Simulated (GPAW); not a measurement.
Computed B K edges (GPAW, LDA, excited-electron core hole (neutral cell), supercells with 5.5 to 6.9 Å between holes, Gaussian full width 0.9 eV up to 4 eV, rising linearly to 3.5 eV at 25 eV) of these absorbers are given in random order:
A. LiB (P6_3/mmc): 2 B at 1.55 Å (linear, site symmetry -6m2)
B. ZrB2 (P6/mmm): 3 B at 1.83 Å (trigonal planar, site symmetry -6m2)

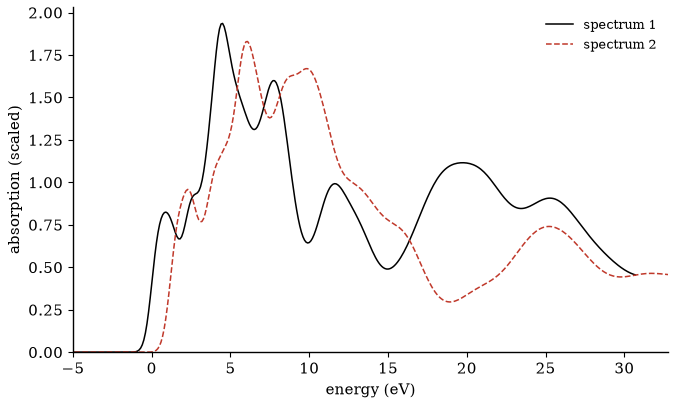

Energy from 184.2 eV of photon energy (total-energy differences, less 5.6 eV, the free-atom term for the hole's spin); mean of 1 over the first 20 eV. In the free atom LDA prices this hole about 2 eV below PBE, which is itself good to a few eV.

Which spectrum belongs to which crystal?

Spectrum 1 is A (rising edge 184.5 eV, maxima 0.9 eV (0.82), 4.5 eV (1.94) and 7.7 eV (1.60) above its zero). Spectrum 2 is B (rising edge 185.6 eV, maxima 1.2 eV (0.96), 5.0 eV (1.83) and 8.7 eV (1.67) above its zero). After the best relative shift (up to 4 eV allowed) the shapes differ by 35 % r.m.s. (of the curve's own r.m.s. level). Between 0 and 20 eV on the axis shown, they part most near 9.8 eV, where ZrB2 (P6/mmm) is higher by 1.0. The rising edges span 1.1 eV, lowest for LiB (P6_3/mmc). The higher edge belongs to the site with more neighbours (3 against 2).

 Lifetime broadening is put in by hand, and intensities beyond about 20 eV depend on it. Meshes are coarse enough for small ripples in LiB (P6_3/mmc) and ZrB2 (P6/mmm). Some cells keep the holes under 6.5 Å apart, so shapes are probably not fully converged. The structures are entries of the Crystallography Open Database and the Materials Project (computed), used as given.

Wall times in the study that this comes from, which may hold more runs than are used here (GPAW, LDA), on shared hosts:

| run | formula | atoms | k-mesh | cutoff | spectrum's k-mesh | empty bands | core hole | hardware | wall time |
| --- | --- | --- | --- | --- | --- | --- | --- | --- | --- |
| SCF | ZrB2 | 3 | 9×9×7 | 430 eV | – | – | – | 2 MPI ranks of Arm Neoverse V2 | 5.5 s |
| SCF | ZrB2 | 18 | 4×4×3 | 430 eV | – | – | – | 2 MPI ranks of Arm Neoverse V2 | 100 s |
| core-level spectrum | ZrB2 | 18 | 4×4×3 | 430 eV | 5×5×4 | 143 | XCH | 2 MPI ranks of Arm Neoverse V2 | 7.3 min |
| SCF | ZrB2 | 9 | 5×5×5 | 430 eV | – | – | – | 2 MPI ranks of Arm Neoverse V2 | 35 s |
| SCF | LiB | 4 | 7×7×8 | 500 eV | – | – | – | 4 MPI ranks of Arm Neoverse V2 | 8.2 s |
| SCF | LiB | 24 | 3×3×3 | 500 eV | – | – | – | 4 MPI ranks of Arm Neoverse V2 | 22 s |
| core-level spectrum | LiB | 24 | 3×3×3 | 500 eV | 4×4×4 | 156 | XCH | 4 MPI ranks of Arm Neoverse V2 | 5.3 min |

[Hosts, paths, dates, database ids (printed as entryN), source tags and the programs' standing remarks are cut or masked in the printed files.]
